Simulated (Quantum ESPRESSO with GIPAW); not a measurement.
# Reading a static ¹⁵N powder pattern: BN

BN, orthorhombic, space group Fmm2 (No. 42). GIPAW with PBEsol, as programmed for Quantum ESPRESSO, gave the shielding tensors, after the atoms had been relaxed in the given cell. The plot shows what the N site would give in a powder that doesn't spin, from the shielding tensor alone; couplings to other nuclei are left out, and 4.1 ppm of broadening is added. No reference line is used, so all values count from the isotropic shift.

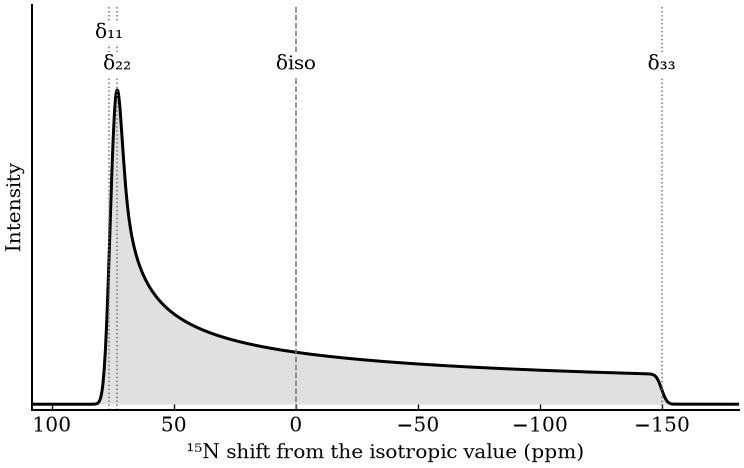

## Exercises

1. At which shifts do the tensor's principal values lie?
2. Where would the line stand under fast magic-angle spinning?
3. How large is the span?

## Answers

1. 76.6, 73.3 and −149.8 ppm: the two ends and the peak between them.
2. At zero, their mean.
3. 226.4 ppm.

Each N atom has three B at 1.44 Å. The most shielded direction (δ₃₃) stands at right angles to the plane of the three B neighbours. This is not the usual form of BN, which has the space group P6₃/mmc.

Unless a measurement is named, the values are calculated.

Wall times in the study that this comes from, which may hold more runs than are used here (PBEsol, BN, 2 atoms, k-mesh 9×9×9, cutoff 55 Ry), all on 4 MPI ranks of Arm Neoverse V1, shared host:

| program | run | wall time |
| --- | --- | --- |
| Quantum ESPRESSO's pw.x | SCF | 7.5 s |
| Quantum ESPRESSO's gipaw.x | NMR shieldings | 71 s |

Each time is that of one step. Some steps read the files of earlier runs, which need not all be listed here.

[This study's Quantum ESPRESSO runs used a patched development version (8.0dev).]
